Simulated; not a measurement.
Run report: C3H11FSi, nudged elastic band

The run: nudged elastic band of C3H11FSi. Method and program: RKS PBE0-D4/def2-SVP.

Figures and captions count atoms from 1; the log counts them from 0 in places.

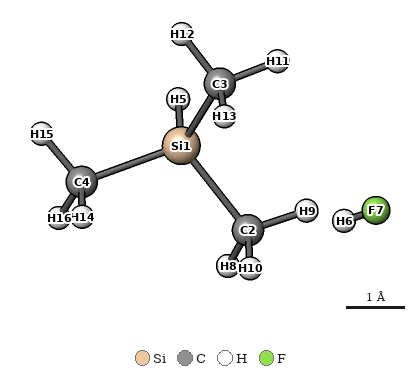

Fig. 1: The structure as given in the input (ball-and-stick view, seen at a tilt; atoms are numbered from 1 in the order of the input).

### The input
```yaml
crystal:
  periodic: [false, false, false]
  atoms:
    - {symbol: Si, position_ang: [-0.402067, 0.331501, -0.599318]}
    - {symbol: C, position_ang: [-0.417592, 0.898162, 1.195601]}
    - {symbol: C, position_ang: [-0.283749, -1.532552, -0.683563]}
    - {symbol: C, position_ang: [1.026415, 1.136972, -1.499739]}
    - {symbol: H, position_ang: [-1.684426, 0.771950, -1.223492]}
    - {symbol: H, position_ang: [-0.167808, -0.997670, 2.462395]}
    - {symbol: F, position_ang: [-0.012491, -1.837974, 2.815500]}
    - {symbol: H, position_ang: [-0.530428, 1.982295, 1.270691]}
    - {symbol: H, position_ang: [-1.260569, 0.461203, 1.743037]}
    - {symbol: H, position_ang: [0.526587, 0.649792, 1.694579]}
    - {symbol: H, position_ang: [-1.126299, -2.009501, -0.176978]}
    - {symbol: H, position_ang: [-0.281092, -1.873549, -1.721908]}
    - {symbol: H, position_ang: [0.633006, -1.892574, -0.208857]}
    - {symbol: H, position_ang: [1.982277, 0.842376, -1.057715]}
    - {symbol: H, position_ang: [1.040453, 0.842963, -2.552173]}
    - {symbol: H, position_ang: [0.957684, 2.226801, -1.458057]}
basis:
  gaussian: {orbitals: def2-SVP}
hamiltonian: {xc: pbe0, dispersion: d4}
neb:
  images: 5
  climbing: true
  max_iterations: 40
  initial_path: idpp
  final_atoms:
    - {symbol: Si, position_ang: [0.348213, -0.385307, -0.645552]}
    - {symbol: C, position_ang: [-1.387042, 1.547817, 2.635951]}
    - {symbol: C, position_ang: [-0.207340, -2.042729, -1.271077]}
    - {symbol: C, position_ang: [1.708066, 0.352377, -1.671998]}
    - {symbol: H, position_ang: [-0.803708, 0.551073, -0.554567]}
    - {symbol: H, position_ang: [-0.547895, 0.860749, 2.533756]}
    - {symbol: F, position_ang: [0.902623, -0.577700, 0.853810]}
    - {symbol: H, position_ang: [-1.196390, 2.444222, 2.045855]}
    - {symbol: H, position_ang: [-2.296364, 1.066567, 2.275901]}
    - {symbol: H, position_ang: [-1.512678, 1.822986, 3.683121]}
    - {symbol: H, position_ang: [-0.975770, -2.467743, -0.621311]}
    - {symbol: H, position_ang: [-0.629550, -1.949827, -2.275659]}
    - {symbol: H, position_ang: [0.627495, -2.746449, -1.318466]}
    - {symbol: H, position_ang: [2.569903, -0.317577, -1.725073]}
    - {symbol: H, position_ang: [1.359302, 0.537170, -2.691946]}
    - {symbol: H, position_ang: [2.041035, 1.304571, -1.252744]}
```

Hardware: 8 threads of Intel Xeon @ 2.50GHz, 180 GiB of memory available, shared host.

Run as:
```bash
dft run in.yaml --threads 8 --pin off --events-out ev --progress --plain --max-ram 19148MiB
```

### What the program printed
```
Functional definition: PBE0
  name "PBE0"
  cite "Adamo & Barone, J. Chem. Phys. 110, 6158 (1999) doi:10.1063/1.478522"
  cite "Perdew, Burke & Ernzerhof, Phys. Rev. Lett. 77, 3865 (1996) doi:10.1103/PhysRevLett.77.3865"
  parent pbe
  parameter a = 0.25
  parameter kappa = 0.804
  parameter beta = 0.06672455060314922
  exchange = (1 - a)*pbe_x(kappa = kappa, mu = beta*pi^2/3) + a*exact_x
  correlation = pbe_c(beta = beta)
1403 factors; integrals over basis functions are off by at most 4.0e-4 eV
mean field evaluation 1: about -13857.8958 eV, gradient 7.0e1 eV
mean field evaluation 2: about -13855.9459 eV, gradient 7.3e1 eV
mean field evaluation 4: about -13868.7861 eV, gradient 1.3e0 eV
mean field evaluation 8: about -13868.8012 eV, gradient 1.2e-2 eV
mean field -13868.80121641 eV, -509.6690440920 hartree, gradient 2.6e-5 eV, S^2 0.000000; 0 other end points of the search recorded, 0 dependent functions left out
the calculation of the forces begins
reference -13868.80124577 eV, -509.6690451710 hartree; 26, 26 occupied and 103, 103 virtual orbitals, 1403 factors
1403 factors; integrals over basis functions are off by at most 9.3e-4 eV
mean field evaluation 16: about -13857.5834 eV, gradient 7.3e1 eV
mean field -13870.27648793 eV, -509.7232593204 hartree, gradient 2.4e-5 eV, S^2 0.000000; 0 other end points of the search recorded, 0 dependent functions left out
[... from here on the field's lines of each further geometry are left out, up to the last ...]
WARN: NEB end point (image 0): max|allowed force component| = 2.982e-1 eV/Å (the criterion of neb.relax_end_points is 1.000e-2). That is over neb.f_tol: it is no minimum, so the barrier can be far off. Relax it first
WARN: NEB end point (image 6): max|allowed force component| = 9.484e-1 eV/Å (the criterion of neb.relax_end_points is 1.000e-2). That is over neb.f_tol: it is no minimum, so the barrier can be far off. Relax it first
NEB iter   1: max|band force component| = 6.152e0 eV/Å  barrier→ = 6.9139 eV  barrier← = 8.3498 eV  Δτ_max = 0.2000 Å  (187 SCF iters)
NEB iter   2: max|band force component| = 5.179e0 eV/Å  barrier→ = 4.9509 eV  barrier← = 6.3868 eV  Δτ_max = 0.2000 Å  (145 SCF iters)
NEB iter   3: max|band force component| = 1.186e1 eV/Å  barrier→ = 3.2770 eV  barrier← = 4.7129 eV  Δτ_max = 0.1007 Å  (138 SCF iters)
NEB iter   4: max|band force component| = 2.327e0 eV/Å  barrier→ = 2.6496 eV  barrier← = 4.0855 eV  Δτ_max = 0.2000 Å  (135 SCF iters)
NEB iter   5: max|band force component| = 4.408e0 eV/Å  barrier→ = 2.3691 eV  barrier← = 3.8050 eV  Δτ_max = 0.1007 Å  (131 SCF iters)
NEB iter   6: max|band force component| = 9.246e-1 eV/Å  barrier→ = 2.2021 eV  barrier← = 3.6380 eV  Δτ_max = 0.2000 Å  (128 SCF iters)
NEB iter   7: max|band force component| = 6.596e-1 eV/Å  barrier→ = 1.7733 eV  barrier← = 3.2092 eV  Δτ_max = 0.2000 Å  (128 SCF iters)
NEB iter   8: max|band force component| = 7.153e-1 eV/Å  barrier→ = 1.4380 eV  barrier← = 2.8739 eV  Δτ_max = 0.0996 Å  (128 SCF iters)
NEB iter   9: max|band force component| = 7.384e-1 eV/Å  barrier→ = 1.3072 eV  barrier← = 2.7431 eV  CI = image 3  Δτ_max = 0.1001 Å  (126 SCF iters)
NEB iter  10: max|band force component| = 7.395e-1 eV/Å  barrier→ = 1.3716 eV  barrier← = 2.8075 eV  CI = image 3  Δτ_max = 0.2000 Å  (125 SCF iters)
NEB iter  11: max|band force component| = 4.492e-1 eV/Å  barrier→ = 1.5920 eV  barrier← = 3.0279 eV  CI = image 3  Δτ_max = 0.1015 Å  (131 SCF iters)
NEB iter  12: max|band force component| = 8.352e-1 eV/Å  barrier→ = 1.6126 eV  barrier← = 3.0485 eV  CI = image 3  Δτ_max = 0.0501 Å  (129 SCF iters)
NEB iter  13: max|band force component| = 6.909e-1 eV/Å  barrier→ = 1.5658 eV  barrier← = 3.0017 eV  CI = image 3  Δτ_max = 0.0998 Å  (122 SCF iters)
NEB iter  14: max|band force component| = 5.364e-1 eV/Å  barrier→ = 1.4875 eV  barrier← = 2.9234 eV  CI = image 3  Δτ_max = 0.1976 Å  (121 SCF iters)
NEB iter  15: max|band force component| = 6.579e-1 eV/Å  barrier→ = 1.4228 eV  barrier← = 2.8587 eV  CI = image 3  Δτ_max = 0.1802 Å  (127 SCF iters)
NEB iter  16: max|band force component| = 3.085e-1 eV/Å  barrier→ = 1.3861 eV  barrier← = 2.8220 eV  CI = image 3  Δτ_max = 0.1232 Å  (121 SCF iters)
NEB iter  17: max|band force component| = 2.732e-1 eV/Å  barrier→ = 1.3701 eV  barrier← = 2.8060 eV  CI = image 3  Δτ_max = 0.1118 Å  (127 SCF iters)
NEB iter  18: max|band force component| = 9.963e-2 eV/Å  barrier→ = 1.3570 eV  barrier← = 2.7929 eV  CI = image 3  Δτ_max = 0.1239 Å  (129 SCF iters)
NEB iter  19: max|band force component| = 1.126e-1 eV/Å  barrier→ = 1.3523 eV  barrier← = 2.7882 eV  CI = image 3  Δτ_max = 0.0622 Å  (124 SCF iters)
NEB iter  20: max|band force component| = 8.514e-2 eV/Å  barrier→ = 1.3506 eV  barrier← = 2.7865 eV  CI = image 3  Δτ_max = 0.0619 Å  (129 SCF iters)
the calculation of the forces begins
reference -13870.29050685 eV, -509.7237745063 hartree; 26, 26 occupied and 103, 103 virtual orbitals, 1403 factors
these checks for a lower state are left out or cut short: stability, starts, cluster_reference, orbital_swaps, neighbouring_geometries, increment
1403 factors; integrals over basis functions are off by at most 9.9e-4 eV
mean field -13867.50137769 eV, -509.6212759000 hartree, gradient 1.4e-6 eV, S^2 0.000000; 0 other end points of the search recorded, 0 dependent functions left out
the calculation of the forces begins
reference -13867.50140817 eV, -509.6212770201 hartree; 26, 26 occupied and 103, 103 virtual orbitals, 1403 factors
NEB iter  21: max|band force component| = 4.065e-2 eV/Å  barrier→ = 1.3503 eV  barrier← = 2.7862 eV  CI = image 3  CI's point: of a kind that is not told: the force calls were inconclusive, a negative curvature could not be distinguished from the path's own, the only one lies far off the path, or fixed occupations may fill a level only in part  Δτ_max = 0.0000 Å  (949 SCF iters)
```

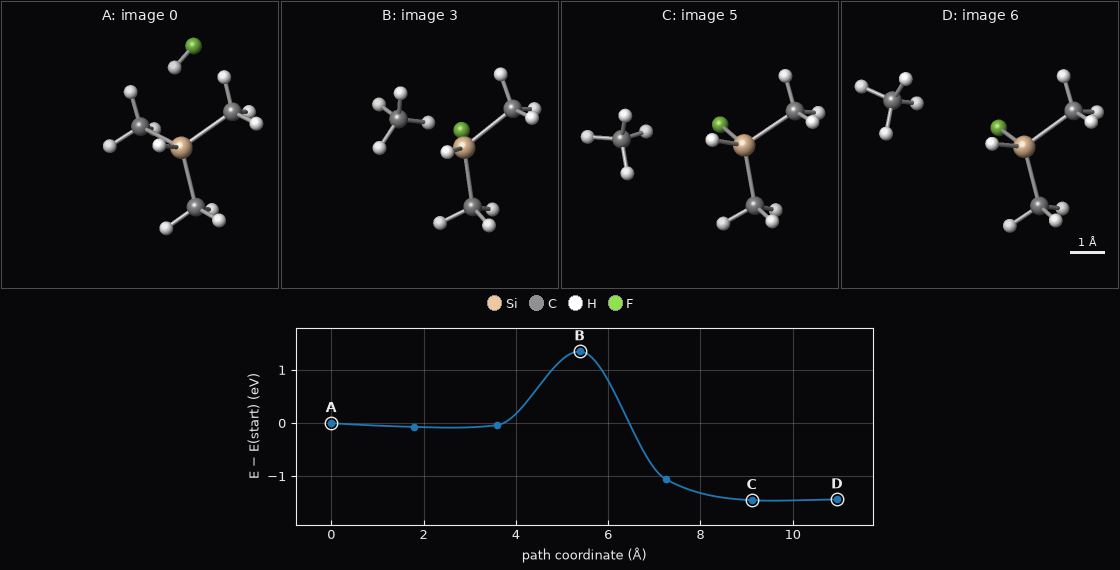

Fig. 2: Images of the last band (counted from 0; ball-and-stick, seen at a tilt) above the energy along the path; the line is a cubic interpolation that uses the forces. The highest image is number 3, 1.350 eV above the start and 2.786 eV above the end (the climbing image); the end lies 1.436 eV below the start. The path is 10.96 Å long. The band converged in 21 iterations. The end points carry forces over 0.1 eV/Å, so they aren't fully relaxed minima and the barriers are approximate.

```
Total energy: -13867.69843194 eV, -509.6285175103 hartree
Atom 0 at    -0.093550    -0.028185    -0.328831 Å, force     0.031551    -0.024209     0.020767 eV/Å
Atom 1 at    -0.817429     1.000656     1.439162 Å, force    -0.010899     0.017721     0.029388 eV/Å
Atom 2 at    -0.509259    -1.839629    -0.539472 Å, force    -0.011794     0.006303     0.004193 eV/Å
Atom 3 at     1.366460     0.732151    -1.215838 Å, force    -0.008461     0.002631    -0.010148 eV/Å
Atom 4 at    -1.272748     0.657469    -0.984943 Å, force    -0.003759     0.006872    -0.005788 eV/Å
Atom 5 at     0.231173     0.214930     1.461836 Å, force     0.022362    -0.036035    -0.023634 eV/Å
Atom 6 at     1.131248    -0.543675     1.171695 Å, force    -0.030231     0.036053    -0.009207 eV/Å
Atom 7 at    -0.776974     2.012365     1.015608 Å, force    -0.007426    -0.002030    -0.000032 eV/Å
Atom 8 at    -1.842596     0.610802     1.404625 Å, force     0.001541    -0.003078    -0.005377 eV/Å
Atom 9 at    -0.549981     1.094178     2.510641 Å, force     0.002901     0.001905    -0.005940 eV/Å
Atom 10 at    -1.287727    -2.132378     0.183380 Å, force     0.001650    -0.000088     0.001573 eV/Å
Atom 11 at    -0.917021    -2.015297    -1.547160 Å, force     0.004557    -0.000365    -0.000745 eV/Å
Atom 12 at     0.366788    -2.479787    -0.368673 Å, force    -0.000370    -0.001844    -0.002529 eV/Å
Atom 13 at     2.293463     0.171398    -1.035859 Å, force    -0.000200    -0.002140     0.002061 eV/Å
Atom 14 at     1.157440     0.778379    -2.296254 Å, force     0.004754     0.000210     0.001637 eV/Å
Atom 15 at     1.520616     1.766817    -0.869914 Å, force     0.003822    -0.001905     0.003781 eV/Å
Dipole moment:    -0.221981     0.184364     0.048229 e Å
```

### The last band as extended XYZ (Å, eV, eV/Å)
```
16
Properties=species:S:1:pos:R:3:forces:R:3 image=0 energy=-13869.04866
Si   -0.4021    0.3315   -0.5993   -0.0462   0.0332  -0.0110
C    -0.4176    0.8982    1.1956    0.0166  -0.0889  -0.0887
C    -0.2837   -1.5326   -0.6836    0.0080   0.1187   0.0261
C     1.0264    1.1370   -1.4997   -0.0951  -0.0621   0.0667
H    -1.6844    0.7720   -1.2235   -0.1186   0.0374  -0.0617
H    -0.1678   -0.9977    2.4624    0.0051  -0.0424   0.0311
F    -0.0125   -1.8380    2.8155   -0.0150   0.1088  -0.1399
H    -0.5304    1.9823    1.2707   -0.0322   0.2982   0.0087
H    -1.2606    0.4612    1.7430   -0.1839  -0.1300   0.1454
H     0.5266    0.6498    1.6946    0.2109  -0.0990   0.1357
H    -1.1263   -2.0095   -0.1770   -0.2110  -0.1255   0.1578
H    -0.2811   -1.8735   -1.7219   -0.0009  -0.0919  -0.2746
H     0.6330   -1.8926   -0.2089    0.2241  -0.0915   0.1596
H     1.9823    0.8424   -1.0577    0.2513  -0.0785   0.1166
H     1.0405    0.8430   -2.5522    0.0061  -0.0767  -0.2820
H     0.9577    2.2268   -1.4581   -0.0191   0.2903   0.0101
16
Properties=species:S:1:pos:R:3:forces:R:3 image=1 energy=-13869.11958
Si   -0.4677    0.3469   -0.5981   -0.0002  -0.0016   0.0010
C    -0.6755    1.0353    1.1462   -0.0016  -0.0019  -0.0012
C    -0.4877   -1.5371   -0.5723   -0.0032   0.0038  -0.0006
C     1.1410    0.9702   -1.3431   -0.0002  -0.0023   0.0026
H    -1.6183    0.8260   -1.4344    0.0018   0.0015  -0.0028
H     0.1899   -1.2869    2.1859    0.0015   0.0002  -0.0064
F     1.0949   -1.4239    2.3017    0.0207   0.0047  -0.0088
H    -0.7085    2.1359    1.1295   -0.0042   0.0013  -0.0007
H    -1.6113    0.6877    1.6139   -0.0049   0.0026  -0.0008
H     0.1722    0.7421    1.7857   -0.0060   0.0010   0.0036
H    -1.4504   -1.9270   -0.2039   -0.0034   0.0003   0.0002
H    -0.3345   -1.9421   -1.5849   -0.0024  -0.0013   0.0013
H     0.3168   -1.9276    0.0706   -0.0043  -0.0015   0.0012
H     2.0037    0.6272   -0.7499    0.0000  -0.0031   0.0050
H     1.2697    0.6028   -2.3734    0.0036  -0.0019   0.0035
H     1.1653    2.0708   -1.3736    0.0029  -0.0018   0.0029
16
Properties=species:S:1:pos:R:3:forces:R:3 image=2 energy=-13869.08623
Si   -0.4456    0.2413   -0.5249   -0.0361   0.0052  -0.0227
C    -0.8507    0.9868    1.1807   -0.0095  -0.0001  -0.0240
C    -0.6227   -1.6323   -0.5600   -0.0012   0.0157   0.0013
C     1.2477    0.7836   -1.1323   -0.0175   0.0069   0.0257
H    -1.5033    0.8288   -1.4080   -0.0244   0.0159  -0.0393
H     0.7485   -0.4566    1.7065    0.0512  -0.0663   0.0168
F     1.5358   -0.9446    1.6502    0.0451  -0.0310   0.0422
H    -0.9163    2.0784    1.0426   -0.0139   0.0071   0.0076
H    -1.8427    0.6402    1.5113    0.0024  -0.0023   0.0014
H    -0.1615    0.8585    2.0342    0.0336  -0.0026  -0.0401
H    -1.5397   -1.9597   -0.0452   -0.0178   0.0140  -0.0117
H    -0.6850   -1.9845   -1.6017    0.0210   0.0006  -0.0039
H     0.2361   -2.1250   -0.0805   -0.0059   0.0364   0.0337
H     2.0376    0.2524   -0.5799   -0.0212   0.0126   0.0323
H     1.3662    0.5674   -2.2052    0.0041  -0.0229   0.0012
H     1.3956    1.8652   -0.9878   -0.0100   0.0106  -0.0205
16
Properties=species:S:1:pos:R:3:forces:R:3 image=3 energy=-13867.69840
Si   -0.0935   -0.0282   -0.3288    0.0316  -0.0242   0.0208
C    -0.8174    1.0007    1.4392   -0.0109   0.0177   0.0294
C    -0.5093   -1.8396   -0.5395   -0.0118   0.0063   0.0042
C     1.3665    0.7322   -1.2158   -0.0085   0.0026  -0.0101
H    -1.2727    0.6575   -0.9849   -0.0038   0.0069  -0.0058
H     0.2312    0.2149    1.4618    0.0224  -0.0360  -0.0236
F     1.1312   -0.5437    1.1717   -0.0302   0.0361  -0.0092
H    -0.7770    2.0124    1.0156   -0.0074  -0.0020   0.0000
H    -1.8426    0.6108    1.4046    0.0015  -0.0031  -0.0054
H    -0.5500    1.0942    2.5106    0.0029   0.0019  -0.0059
H    -1.2877   -2.1324    0.1834    0.0016  -0.0001   0.0016
H    -0.9170   -2.0153   -1.5472    0.0046  -0.0004  -0.0007
H     0.3668   -2.4798   -0.3687   -0.0004  -0.0018  -0.0025
H     2.2935    0.1714   -1.0359   -0.0002  -0.0021   0.0021
H     1.1574    0.7784   -2.2963    0.0048   0.0002   0.0016
H     1.5206    1.7668   -0.8699    0.0038  -0.0019   0.0038
16
Properties=species:S:1:pos:R:3:forces:R:3 image=4 energy=-13870.10168
Si    0.2220   -0.3365   -0.4869    0.0946  -0.0907  -0.0396
C    -1.0209    1.3778    1.9114   -0.1036   0.0929   0.1847
C    -0.3791   -2.0726   -0.7372    0.0375  -0.0809  -0.0783
C     1.5054    0.5355   -1.5046    0.0424  -0.0611  -0.1028
H    -0.9925    0.5323   -0.5137    0.1034  -0.0372   0.1599
H    -0.1512    0.7182    1.8558   -0.1174   0.1423   0.1395
F     0.9946   -0.4852    0.9660   -0.0340   0.0067  -0.1068
H    -0.9032    2.2069    1.2004   -0.0319   0.0622   0.0994
H    -1.9268    0.8123    1.6514   -0.0185   0.0625   0.0907
H    -1.0890    1.7529    2.9354   -0.1599   0.1995   0.1653
H    -1.1292   -2.2347    0.0577    0.0467  -0.0276  -0.0765
H    -0.8703   -2.2495   -1.7028    0.0129  -0.0476  -0.0862
H     0.4306   -2.7977   -0.5793    0.0119  -0.1046  -0.1072
H     2.4904    0.0627   -1.3921    0.0658  -0.0293  -0.1169
H     1.2435    0.6197   -2.5679    0.0329  -0.0213  -0.0812
H     1.5756    1.5580   -1.0935    0.0173  -0.0656  -0.0439
16
Properties=species:S:1:pos:R:3:forces:R:3 image=5 energy=-13870.49835
Si    0.1419   -0.5847   -0.4149   -0.0185  -0.0090  -0.0126
C    -1.0807    1.8722    2.0349   -0.0180   0.0427   0.0151
C    -0.1254   -2.3260   -1.0183    0.0154  -0.0065  -0.0119
C     1.4143    0.3897   -1.3662   -0.0031  -0.0224  -0.0189
H    -1.1599    0.1444   -0.3844    0.0036  -0.0149   0.0023
H    -0.3349    1.0754    2.1418   -0.0132   0.0182   0.0253
F     0.6758   -0.7037    1.1310    0.0047  -0.0077   0.0099
H    -0.8169    2.5119    1.1813    0.0017   0.0122   0.0109
H    -2.0672    1.4250    1.8539   -0.0078   0.0035   0.0108
H    -1.1161    2.4787    2.9488    0.0020   0.0266   0.0195
H    -0.8552   -2.8330   -0.3678    0.0053  -0.0110  -0.0071
H    -0.5242   -2.3385   -2.0445    0.0127   0.0032  -0.0190
H     0.8083   -2.9082   -0.9994    0.0168  -0.0051  -0.0222
H     2.4053   -0.0869   -1.3111   -0.0020  -0.0129  -0.0072
H     1.1322    0.4755   -2.4277   -0.0008  -0.0039   0.0002
H     1.5024    1.4084   -0.9573    0.0011  -0.0131   0.0051
16
Properties=species:S:1:pos:R:3:forces:R:3 image=6 energy=-13870.48455
Si    0.4388   -0.4663   -0.5258   -0.2592  -0.0479  -0.7654
C    -1.7550    1.8829    2.1546    0.0116  -0.0031   0.0169
C     0.0892   -2.2626   -0.8390    0.0429   0.1525   0.0007
C     1.8195    0.1922   -1.5779   -0.1193  -0.0774   0.0699
H    -0.7932    0.3455   -0.7132   -0.1114   0.0714  -0.0241
H    -0.8538    1.2796    2.2571    0.2501  -0.1763  -0.0011
F     0.8657   -0.3026    1.0181    0.2486   0.1102   0.9484
H    -1.5884    2.6610    1.4097    0.0443   0.2084  -0.2011
H    -2.5818    1.2490    1.8343   -0.2221  -0.1700  -0.0872
H    -2.0009    2.3436    3.1114   -0.0666   0.1236   0.2554
H    -0.6968   -2.6290   -0.1747   -0.2065  -0.0999   0.1776
H    -0.2441   -2.4127   -1.8698   -0.0874  -0.0468  -0.2639
H     0.9825   -2.8718   -0.6799    0.2348  -0.1615   0.0441
H     2.7372   -0.3824   -1.4293    0.2430  -0.1498   0.0405
H     1.5525    0.1363   -2.6370   -0.0616  -0.0103  -0.2749
H     2.0284    1.2374   -1.3385    0.0588   0.2768   0.0642
```

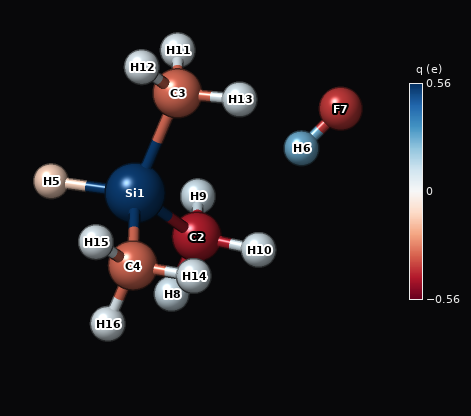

Fig. 3: Mulliken charges, as the colour of each atom (ball-and-stick view, seen at a tilt; atoms are numbered from 1 in the order of the input). By element: Si +0.53, C −0.43 to −0.31, H −0.13 to +0.27 and F −0.39 e.

### Summary

| quantity | value |
| --- | --- |
| outcome | converged |
| barrier, forward | 1.350 eV |
| barrier, backward | 2.786 eV |
| dipole moment (one image of the band) | 1.41 D |
| wall time | 6.5 min (CPU time 38 min) |
| peak memory | 0.73 GiB |
